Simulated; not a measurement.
**GdPd3: parallel and opposed starts**

A self-consistent run ends on one state, which hangs on the start. Several orders of GdPd3 are therefore started and their energies compared.

Main program and level: unnamed code; LDA; plane-wave spin-polarised DFT, collinear, default PAW files, self-consistent single point.

The database entry behind the starting cell differs from later determinations by our own check (about 0.3 % short), so it need not match the best structure at ambient conditions.

In doubt: couplings from runs with rigid moments are approximate, which bears on exchange couplings and what follows from them.

## Step 1: The starting structure

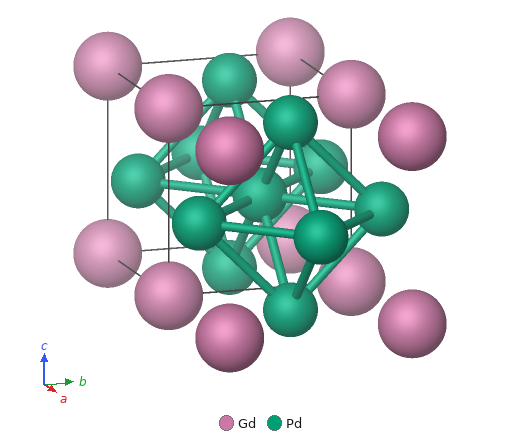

The starting structure, seen slightly off an axis (gadolinium pink, palladium teal). 2×1×1 cells are drawn. Some periodic images of atoms are drawn too.

## Step 2: Run 1 (ferro +)

A self-consistent run from these starting moments shows which magnetic state they lead to.

All moments start parallel, the simplest order.

File input.yaml:

```yaml
crystal:
  lattice:
    - [4.08, 0.0, 0.0]
    - [0.0, 4.08, 0.0]
    - [0.0, 0.0, 4.08]
  atoms:
    - { symbol: Gd, position: [0.0, 0.0, 0.0], spin: 7.0 }
    - { symbol: Pd, position: [0.0, 0.5, 0.5] }
    - { symbol: Pd, position: [0.5, 0.0, 0.5] }
    - { symbol: Pd, position: [0.5, 0.5, 0.0] }
magnetization:
  spin_polarized: true
kpoints:
  mp_grid: { grid: [10, 10, 10] }
hamiltonian:
  xc: lda
scf:
  occupations: { method: fermi_dirac, width: 0.1 }
checkpoint:
  write: ground.run
  compress: false
  write_wavefunctions: false
  write_every: 100000
```

On the command line:

```console
$ dft run input.yaml --threads 2 --pin off --max-ram 5120MiB --backend cpu --events-out ev --progress --plain --runs-dir out
```

Numbers of over 12 decimals in the logs are rounded to 6 here.

What it wrote:

```text
Engine: dft, aarch64-unknown-linux-gnu
Pseudopotentials: kind: paw
Pseudopotential: Gd, paw, valence charge 18, recommended cutoff 420 eV (normal), Gd.paw
Pseudopotential: Pd, paw, valence charge 18, recommended cutoff 420 eV (normal), Pd.paw
Functional definition: SPW92
  exchange = slater_x
  correlation = pw_c
Crystal: 4 atoms, lattice volume = 67.917 Å³
Basis set: ecut = 420 eV, 1357 PW (Γ)
Bands: 48, of which v1, the nominal top of the filled ones, is band 36 counted from 1 (35 counted from 0)
Symmetry: 48 space group operations
Space group: Pm-3m (ITA 221), of the structure as read, at distance tolerance 4.1e-5 Å
Magnetic group: BNS 221.92 (UNI 1594), of the structure as read, at distance tolerance 4.1e-5 Å
k-points: 56 of 1000
Non-local potential: Gd, projectors of the file, l = 0: 3, l = 1: 2, l = 2: 2, l = 3: 3
Non-local potential: Pd, projectors of the file, l = 0: 2, l = 1: 2, l = 2: 2, l = 3: 1
PAW form: soft (Blöchl's): semilocal exchange-correlation on the pseudo side does not see the compensation charge
PAW frozen core: Gd, regenerated for the run's functional, and the local potential with it (the file was generated under x = pbe(κ = 0.804, μ = 0.219515), c = pbe(β = 0.066725))
PAW frozen core: Pd, regenerated for the run's functional, and the local potential with it (the file was generated under x = pbe(κ = 0.804, μ = 0.219515), c = pbe(β = 0.066725))
PAW one-centre angular grid: Gd, 590 points (default); XC on 64 Gauss nodes
PAW one-centre angular grid: Pd, 590 points (default); XC on 64 Gauss nodes
Initial density: superposition of atomic densities (chi_scale 0.1, normalization cell, long waves kept (reshape's long-wave potential 0.00 eV rms))
Starting moments: Σ|m| = 7 μB on 1 of 4 sites
Initial wavefunctions: pseudopotential atomic-orbital guess
Functional: x = slater, c = lda
SCF iter   1: F=—  HF=-29683.503587 eV  |F-HF|=—  |Δ(HF+E_count)|=         —  Δρ=1.82e-1 (↑1.81e-1 ↓1.82e-1)  dr2=1.50e2  dr2_m=1.61e-2  M=7.026 μB ∫|m|=7.090 μB  β_m=0.30  ethr=3.10e-3  ⟨swp⟩=6.0  Hψ=19100  notcnv=0
Mixer restart at iter 1: flushing history
preconditioner: auto → Kerker (q_TF=auto, 2.755 Å⁻¹)  [metal: Δε(μ)=0.013 eV  Ē_g=8.574 eV  σ=0.100 eV  W_gap=0.03  n_scr=26 (ndim 8)  ℏωp=30.6 eV  f_vac=0.000  D(μ)=4.25/eV (n_scr^D=32)]
spin=Collinear: Kerker preconditioning applied to the charge; magnetization (m = ρ↑ − ρ↓) channel mixes plain (no charge-response kernel on spin).
SCF iter   2: F=—  HF=-29665.583612 eV  |F-HF|=—  |Δ(HF+E_count)|=    1.79e1  Δρ=5.13e-2 (↑4.73e-2 ↓5.13e-2)  dr2=1.11e1  dr2_m=2.70e-2  M=7.002 μB ∫|m|=7.002 μB  β_m=0.35  ethr=3.10e-3  ⟨swp⟩=3.9  Hψ=12925  notcnv=0  defer=2
SCF iter   3: F=—  HF=-29663.828969 eV  |F-HF|=—  |Δ(HF+E_count)|=    1.75e0  Δρ=2.03e-2 (↑1.92e-2 ↓2.03e-2)  dr2=8.95e-1  dr2_m=4.16e-2  M=6.988 μB ∫|m|=6.988 μB  β_m=0.44  ethr=3.10e-3  ⟨swp⟩=2.2  Hψ=9642  notcnv=0  defer=80
SCF iter   4: F=—  HF=-29663.810445 eV  |F-HF|=—  |Δ(HF+E_count)|=   1.85e-2  Δρ=1.33e-2 (↑9.57e-3 ↓1.33e-2)  dr2=1.84e-1  dr2_m=2.82e-2  M=7.016 μB ∫|m|=7.017 μB  β_m=0.64  ethr=1.24e-3  ⟨swp⟩=2.2  Hψ=7124  notcnv=0  defer=118
SCF iter   5: F=—  HF=-29664.028347 eV  |F-HF|=—  |Δ(HF+E_count)|=   2.18e-1  Δρ=8.33e-3 (↑1.84e-3 ↓8.33e-3)  dr2=6.80e-2  dr2_m=1.04e-2  M=7.053 μB ∫|m|=7.054 μB  β_m=0.82  ethr=2.56e-4  ⟨swp⟩=2.1  Hψ=10406  notcnv=0  defer=130
SCF iter   6: F=—  HF=-29664.075158 eV  |F-HF|=—  |Δ(HF+E_count)|=   4.68e-2  Δρ=1.30e-3 (↑1.24e-3 ↓1.30e-3)  dr2=6.91e-3  dr2_m=6.43e-5  M=7.066 μB ∫|m|=7.071 μB  β_m=0.82  ethr=9.45e-5  ⟨swp⟩=2.0  Hψ=9306  notcnv=0  defer=133
SCF iter   7: F=—  HF=-29664.075495 eV  |F-HF|=—  |Δ(HF+E_count)|=   3.37e-4  Δρ=7.10e-4 (↑4.73e-4 ↓7.10e-4)  dr2=2.05e-3  dr2_m=2.50e-5  M=7.065 μB ∫|m|=7.068 μB  β_m=0.91  ethr=9.60e-6  ⟨swp⟩=2.0  Hψ=8353  notcnv=0  defer=133
SCF iter   8: F=—  HF=-29664.075029 eV  |F-HF|=—  |Δ(HF+E_count)|=   4.67e-4  Δρ=2.54e-4 (↑2.54e-4 ↓2.01e-4)  dr2=2.28e-4  dr2_m=2.35e-6  M=7.065 μB ∫|m|=7.068 μB  β_m=0.95  ethr=2.84e-6  ⟨swp⟩=2.0  Hψ=6901  notcnv=0  defer=133
SCF iter   9: F=—  HF=-29664.074956 eV  |F-HF|=—  |Δ(HF+E_count)|=   7.24e-5  Δρ=8.07e-5 (↑6.04e-5 ↓8.07e-5)  dr2=2.57e-5  dr2_m=1.91e-7  M=7.065 μB ∫|m|=7.067 μB  β_m=0.98  ethr=3.16e-7  ⟨swp⟩=1.8  Hψ=6089  notcnv=0  defer=133
SCF iter  10: F=—  HF=-29664.074952 eV  |F-HF|=—  |Δ(HF+E_count)|=   4.03e-6  Δρ=2.13e-5 (↑7.41e-6 ↓2.13e-5)  dr2=6.70e-7  dr2_m=4.12e-8  M=7.065 μB ∫|m|=7.067 μB  β_m=0.89  ethr=3.57e-8  ⟨swp⟩=2.0  Hψ=8030  notcnv=0  defer=133
SCF iter  11: F=—  HF=-29664.074952 eV  |F-HF|=—  |Δ(HF+E_count)|=   1.20e-7  Δρ=4.55e-6 (↑4.55e-6 ↓3.70e-6)  dr2=2.77e-8  dr2_m=2.15e-9  M=7.065 μB ∫|m|=7.067 μB  β_m=0.89  ethr=9.31e-10  ⟨swp⟩=2.0  Hψ=8848  notcnv=0  defer=133
SCF iter  12: F=-29664.074952 eV  HF=-29664.074952 eV  |F-HF|=1.68e-8  |Δ(HF+E_count)|=   1.93e-8  Δρ=3.77e-6 (↑1.02e-6 ↓3.77e-6)  dr2=2.01e-8  dr2_m=1.58e-9  M=7.065 μB ∫|m|=7.067 μB  ethr=3.85e-11  ⟨swp⟩=1.5  Hψ=14911  notcnv=0
SCF 1 converged in 12 iterations: F = -29664.074952 eV  dr2 = 2.01e-8
  greatest PAW one-centre occupation: 0.998 electrons in one spin orbital (limit 2), on the Gd atom at site 0 (counted from 0), in its partial waves of l = 0
SCF converged after 12 iterations
Magnetization: 7.0646 μB (39.5323 up, 32.4677 down)
Absolute magnetization: 7.0689 μB (∫|ρ↑−ρ↓|, with the PAW one-centre terms)
Spin contamination: 0.0630 ħ² per cell (⟨S²⟩ above its minimum at these occupations)
Per-site moments (μB) at R_I (Å): [(6.915937, 1.190061), (0.012562, 1.190061), (0.012562, 1.190061), (0.012562, 1.190061)]
Free energy (F): -29664.074952 eV
Harris-Foulkes:  -29664.074952 eV  (|F-HF|=1.68e-8)
Internal energy: -29664.021888 eV  (E = F + TS)
E sigma→0 (E₀):  -29664.048420 eV
Entropy (-TS):   -0.053064 eV (-13.266 meV/atom)
Fermi energy:    18.521655 eV
--- Per-component energies (eV) ---
  E_band       = -378.899314
  E_kinetic    = 1953.381084
  E_local      = -7194.386231  (includes V_loc(G=0)·N_el)
  E_nonlocal   = 965.089222
  E_hartree    = 2948.618503
  E_xc         = -737.620072
  E_vxc        = -890.727256  (∫ρ·V_xc dr)
  E_paw        = -17116.835062  (= ΣΔE_a)
  E_vpaw       = -1109.497026  (= ΣTr[D̂ρ^β])
  E_aug_tail   = 0.000537  (compensation charges beyond the density's cutoff)
  E_ewald      = -10485.591104
  E_core_change = 3.321234  (= ΣΔE_core)
  E_smearing   = -0.053064  (= −TS)
  E_closure    = 0.000000  (closes the sum)
  Σ components = -29664.074952   (vs F -29664.074952, Δ=0.00e0)
```

It took 12 s on 2 threads of Arm Neoverse V2, shared host; peak memory 0.58 GiB.

The column dr2 measures how far the density is from self-consistency, as an energy; F and HF (Harris–Foulkes) agree once it is small.

Site moment by atom:

```csv
atom,site moment (μB)
Gd1,6.92
Pd2,0.01
Pd3,0.01
Pd4,0.01
```

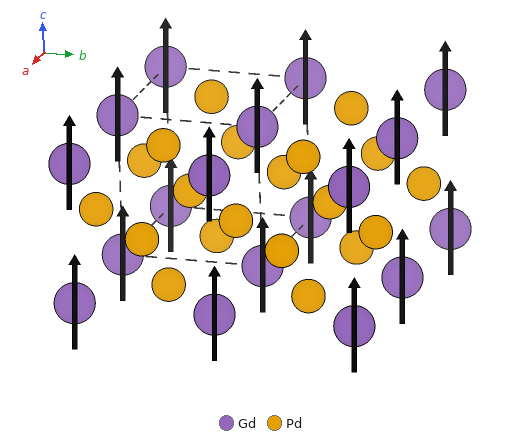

Site moment as arrows, the longest 6.92 μB. Up and down stand for the sign. Arrows give size and sign along the axis of quantisation, drawn up and down the page. 2×2×1 cells are drawn. Some periodic images of atoms are drawn too.

The run ends ferromagnetic, with moments up to 6.92 μB.

## Step 3: Start 2: antiferro q=(0,1/2,1/2) +−

Wavevectors q are in fractions of the reciprocal vectors of the first cell as typed.

Opposed moments come next; the k mesh has the same density, so that energies compare.

The cell is doubled to 8 atoms to hold this order.

input.yaml, the sections that differ from step 2:

```yaml
crystal:
  lattice:
    - [4.08, 0.0, 0.0]
    - [0.0, 8.16, 0.0]
    - [0.0, 4.08, 4.08]
  atoms:
    - { symbol: Gd, position: [0.0, 0.0, 0.0], spin: 7.0 }
    - { symbol: Gd, position: [0.0, 0.5, 0.0], spin: -7.0 }
    - { symbol: Pd, position: [0.0, 0.0, 0.5] }
    - { symbol: Pd, position: [0.0, 0.5, 0.5] }
    - { symbol: Pd, position: [0.5, 0.75, 0.5] }
    - { symbol: Pd, position: [0.5, 0.25, 0.5] }
    - { symbol: Pd, position: [0.5, 0.25, 0.0] }
    - { symbol: Pd, position: [0.5, 0.75, 0.0] }
kpoints:
  mp_grid: { grid: [10, 5, 10] }
output:
  write_density: true
  write_potential: true
  elf: true
  volumetric_format: npy
# magnetization, hamiltonian, scf, checkpoint: as in step 2
```

What it wrote:

```text
[...]
Crystal: 8 atoms, lattice volume = 135.835 Å³
Basis set: ecut = 420 eV, 2665 PW (Γ)
Bands: 95, of which v1, the nominal top of the filled ones, is band 72 counted from 1 (71 counted from 0)
Symmetry: 16 space group operations
[...]
k-points: 72 of 500
[...]
Starting moments: Σ|m| = 14 μB on 2 of 8 sites
Starting magnetic order: antiferromagnet; a translation exchanges its spin sublattices: spin-degenerate at every k-point
[...]
SCF iter   1: F=—  HF=-59366.929192 eV  |F-HF|=—  |Δ(HF+E_count)|=         —  Δρ=1.81e-1 (↑1.81e-1 ↓1.81e-1)  dr2=2.97e2  dr2_m=1.87e-2  M=0.000 μB ∫|m|=13.849 μB  β_m=0.30  ethr=3.10e-3  ⟨swp⟩=5.3  Hψ=24032  notcnv=0  defer=80
[...]
SCF iter  13: F=-59328.152726 eV  HF=-59328.152726 eV  |F-HF|=2.63e-9  |Δ(HF+E_count)|=   5.60e-8  Δρ=6.34e-7 (↑6.34e-7 ↓6.34e-7)  dr2=2.73e-9  dr2_m=5.62e-11  M=0.000 μB ∫|m|=14.085 μB  ethr=2.77e-11  ⟨swp⟩=9.1  Hψ=25085  notcnv=0
SCF 1 converged in 13 iterations: F = -59328.152726 eV  dr2 = 2.73e-9
[...]
SCF converged after 13 iterations
Magnetization: 0.0000 μB (72.0000 up, 72.0000 down)
Absolute magnetization: 14.0894 μB (∫|ρ↑−ρ↓|, with the PAW one-centre terms)
[...]
Per-site moments (μB) at R_I (Å): [(6.914651, 1.190061), (-6.914651, 1.190061), (-1.5191462174138125e-16, 1.190061), (1.5191462174138125e-16, 1.190061), (2.9560730171550196e-18, 1.190061), (-2.9560730171549903e-18, 1.190061), (2.768975512626903e-17, 1.190061), (-4.58680785501791e-17, 1.190061)]
Free energy (F): -59328.152726 eV
[...]
Internal energy: -59328.042901 eV  (E = F + TS)
E sigma→0 (E₀):  -59328.097814 eV
Entropy (-TS):   -0.109825 eV (-13.728 meV/atom)
Fermi energy:    18.517732 eV
[...]
--- Band table (eV; the first three rows and the last of 144) ---
  k-point 0 ↑: bands = [... 68 lower, 17.9709, 18.4221, 18.4223, 18.4223, 19.9313, 19.9313, 19.9774, 19.9775, ... 19 higher]
  k-point 1 ↑: bands = [... 68 lower, 17.9063, 18.2216, 18.2217, 18.4225, 19.9332, 19.9420, 19.9648, 19.9955, ... 19 higher]
  k-point 2 ↑: bands = [... 68 lower, 17.7318, 17.7324, 17.7887, 18.4230, 19.6776, 19.9707, 19.9854, 20.0176, ... 19 higher]
  k-point 71 ↓: bands = [... 68 lower, 17.1030, 17.9068, 17.9070, 18.1131, 18.2141, 20.0216, 20.0463, 20.0516, ... 19 higher]
```

Wall time 60 s (2 threads); peak memory 1.3 GiB.

Site moment by atom:

```csv
atom,site moment (μB)
Gd1,6.91
Gd2,-6.91
Pd3,0.00
Pd4,0.00
Pd5,0.00
Pd6,0.00
Pd7,0.00
Pd8,0.00
```

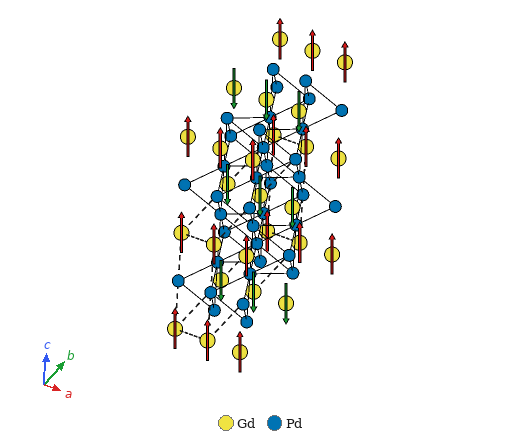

Site moment as arrows, the longest 6.91 μB. Up and down stand for the sign. Arrows give size and sign along the axis of quantisation, drawn up and down the page. The two directions have two colours. 2×1×2 cells are drawn. Some periodic images of atoms are drawn too.

The run ends antiferromagnetic, with moments up to 6.91 μB, 0.353 meV an atom below the first run in free energy.

## Step 4: Start 3: antiferro q=(0,0,1/2) +−

A self-consistent run from these starting moments shows which magnetic state they lead to.

The cell is doubled to 8 atoms to hold this order.

This run holds the same structure in another cell (b 8.160 → 4.080 Å, c 5.770 → 8.160 Å, α 45.0 → 90.0°).

input.yaml, the sections that differ from step 3:

```yaml
crystal:
  lattice:
    - [4.08, 0.0, 0.0]
    - [0.0, 4.08, 0.0]
    - [0.0, 0.0, 8.16]
  atoms:
    - { symbol: Gd, position: [0.0, 0.0, 0.0], spin: 7.0 }
    - { symbol: Gd, position: [0.0, 0.0, 0.5], spin: -7.0 }
    - { symbol: Pd, position: [0.0, 0.5, 0.25] }
    - { symbol: Pd, position: [0.0, 0.5, 0.75] }
    - { symbol: Pd, position: [0.5, 0.0, 0.25] }
    - { symbol: Pd, position: [0.5, 0.0, 0.75] }
    - { symbol: Pd, position: [0.5, 0.5, 0.0] }
    - { symbol: Pd, position: [0.5, 0.5, 0.5] }
kpoints:
  mp_grid: { grid: [10, 10, 5] }
# magnetization, hamiltonian, scf, checkpoint: as in step 3
# output: removed
```

What it wrote:

```text
[...]
Crystal: 8 atoms, lattice volume = 135.835 Å³
Basis set: ecut = 420 eV, 2699 PW (Γ)
Bands: 95, of which v1, the nominal top of the filled ones, is band 72 counted from 1 (71 counted from 0)
[... 1 set-up line as in the run before ...]
[...]
k-points: 63 of 500
[...]
Starting moments: Σ|m| = 14 μB on 2 of 8 sites
[...]
Free energy (F): -59328.149311 eV
[...]
Internal energy: -59328.040177 eV  (E = F + TS)
E sigma→0 (E₀):  -59328.094744 eV
Entropy (-TS):   -0.109134 eV (-13.642 meV/atom)
Fermi energy:    18.519872 eV
[...]
[key lines of the parts left out:]
SCF converged after 13 iterations
Magnetization: 0.0000 μB (72.0000 up, 72.0000 down)
```

Wall time 43 s (2 threads); peak memory 1.2 GiB; 85 s of CPU time.

Site moment by atom:

```csv
atom,site moment (μB)
Gd1,6.91
Gd2,-6.91
Pd3,0.00
Pd4,0.00
Pd5,0.00
Pd6,0.00
Pd7,0.02
Pd8,-0.02
```

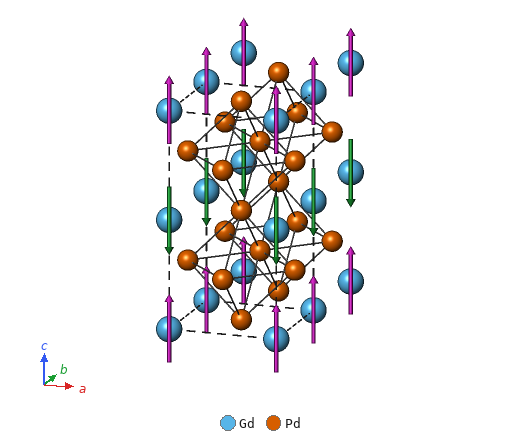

Site moment as arrows, the longest 6.91 μB. Up and down stand for the sign. Arrows give size and sign along the axis of quantisation, drawn up and down the page. The two directions have two colours. 1×2×1 cells are drawn. Some periodic images of atoms are drawn too.

The run ends antiferromagnetic, with moments up to 6.91 μB, 0.0742 meV an atom above the first run in free energy.

## Step 5: Order 4, typed as antiferro q=(1/2,1/2,1/2) +−

The cell is doubled to 8 atoms to hold this order.

This run holds the same structure in another cell (a 4.080 → 8.160 Å, b 4.080 → 5.770 Å, c 8.160 → 5.770 Å, α 90.0 → 60.0°, β 90.0 → 45.0°, γ 90.0 → 45.0°).

input.yaml, the sections that differ from step 4:

```yaml
crystal:
  lattice:
    - [8.16, 0.0, 0.0]
    - [4.08, 4.08, 0.0]
    - [4.08, 0.0, 4.08]
  atoms:
    - { symbol: Gd, position: [0.0, 0.0, 0.0], spin: 7.0 }
    - { symbol: Gd, position: [0.5, 0.0, 0.0], spin: -7.0 }
    - { symbol: Pd, position: [0.5, 0.5, 0.5] }
    - { symbol: Pd, position: [0.0, 0.5, 0.5] }
    - { symbol: Pd, position: [0.0, 0.0, 0.5] }
    - { symbol: Pd, position: [0.5, 0.0, 0.5] }
    - { symbol: Pd, position: [0.0, 0.5, 0.0] }
    - { symbol: Pd, position: [0.5, 0.5, 0.0] }
kpoints:
  mp_grid: { grid: [5, 10, 10] }
# magnetization, hamiltonian, scf, checkpoint: as in step 4
```

What it wrote:

```text
[...]
Crystal: 8 atoms, lattice volume = 135.835 Å³
Basis set: ecut = 420 eV, 2685 PW (Γ)
Bands: 95, of which v1, the nominal top of the filled ones, is band 72 counted from 1 (71 counted from 0)
[... 1 set-up line as in the run before ...]
[...]
k-points: 28 of 500
[...]
Starting moments: Σ|m| = 14 μB on 2 of 8 sites
[...]
Free energy (F): -59328.157107 eV
[...]
Internal energy: -59328.047969 eV  (E = F + TS)
E sigma→0 (E₀):  -59328.102538 eV
Entropy (-TS):   -0.109139 eV (-13.642 meV/atom)
Fermi energy:    18.510100 eV
[...]
[key lines of the parts left out:]
SCF converged after 12 iterations
Magnetization: 0.0000 μB (72.0000 up, 72.0000 down)
```

The job ended after 19 s (2 threads; peak memory 0.8 GiB; 36 s of CPU time).

The run ends antiferromagnetic, with moments up to 6.92 μB, 0.900 meV an atom below the first run in free energy.

## Step 6: The states side by side

Lowest of the starts tried; no proof of the ground state. Ranking, by row:

```csv
typed order,final state,order kept,energy over the lowest (meV an atom),energy (meV a magnetic atom),largest moment (μB),net moment (μB a cell),atoms
"antiferro q=(1/2,1/2,1/2) +-",antiferromagnetic,yes,0,0,6.918,0,8
"antiferro q=(0,1/2,1/2) +-",antiferromagnetic,yes,0.548,2.191,6.915,0,8
ferro +,ferromagnetic,yes,0.9,3.601,6.916,7.065,4
"antiferro q=(0,0,1/2) +-",antiferromagnetic,yes,0.975,3.898,6.912,0,8
```

## Step 7: Check by the couplings

Couplings from a run on the lowest state (rigid moments), the nearest shells, then any above a tenth of the largest J:

```csv
pair,distance (Å),mean J (meV),range within the shell (meV)
Gd–Gd,4.08,-0.368,0
Gd–Gd,5.77,0.0446,0
Gd–Gd,7.07,0.0328,0
Gd–Gd,8.16,0.0230,0
Gd–Gd,9.12,0.00507,0
```

With E = −Σ J e·e over ordered pairs, summed pair by pair out to 9.99 Å, the orders cost (meV a magnetic atom):

```csv
typed order,self-consistent,from the couplings
"antiferro q=(1/2,1/2,1/2) +-",0.0,0.0
"antiferro q=(0,1/2,1/2) +-",2.2,1.6
ferro +,3.6,3.7
"antiferro q=(0,0,1/2) +-",3.9,3.5
```

## Step 8: Outcome

| Quantity | Value |
| --- | --- |
| lowest state found | antiferromagnetic (typed antiferro q=(1/2,1/2,1/2) +−) |
| largest site moment in that state | 6.92 μB |
| net moment a cell in that state | 0 μB |
| next state | antiferromagnetic, 2.19 meV a magnetic atom higher |

Of the runs that finished, the antiferromagnetic state from the start «antiferro q=(1/2,1/2,1/2) +−» lies lowest, with moments up to 6.92 μB, 2.2 meV a magnetic atom below the next, another antiferromagnetic state. The moments on Gd change by no more than 1 % between the orders, so they keep their size. The couplings rank the orders otherwise than the self-consistent runs; why was not tested.

Caveats: Only free energies at a smearing of 0.1 eV are compared; with states at the Fermi level the differences shift at zero width. Only 4 distinct collinear end states were compared; further patterns, canted and longer-period orders are not in the ranking. The cell is a database entry; whether it is the phase that this substance takes at low temperature was not checked, so the results belong to this structure alone. Without a U the 4f levels lie too near the Fermi level, which distorts moments, couplings and any orbital moment. The 4f shell is half filled, so it carries no orbital moment to first order.

[Logs and program files are shortened in this print: banners, set-up blocks, solver, clock and traceback lines can be left out without a mark of their own.]

[Logs are printed without paths, hosts, clocks, repeated set-up lines and the standing remarks that a program may print on its own settings, such as how far it seeks lower states.]

[Hosts, paths, dates, database ids (printed as entryN), source tags and the programs' standing remarks are cut or masked in the printed files.]

[Where a cell is said to come from a database of computed structures, the database is the Materials Project.]
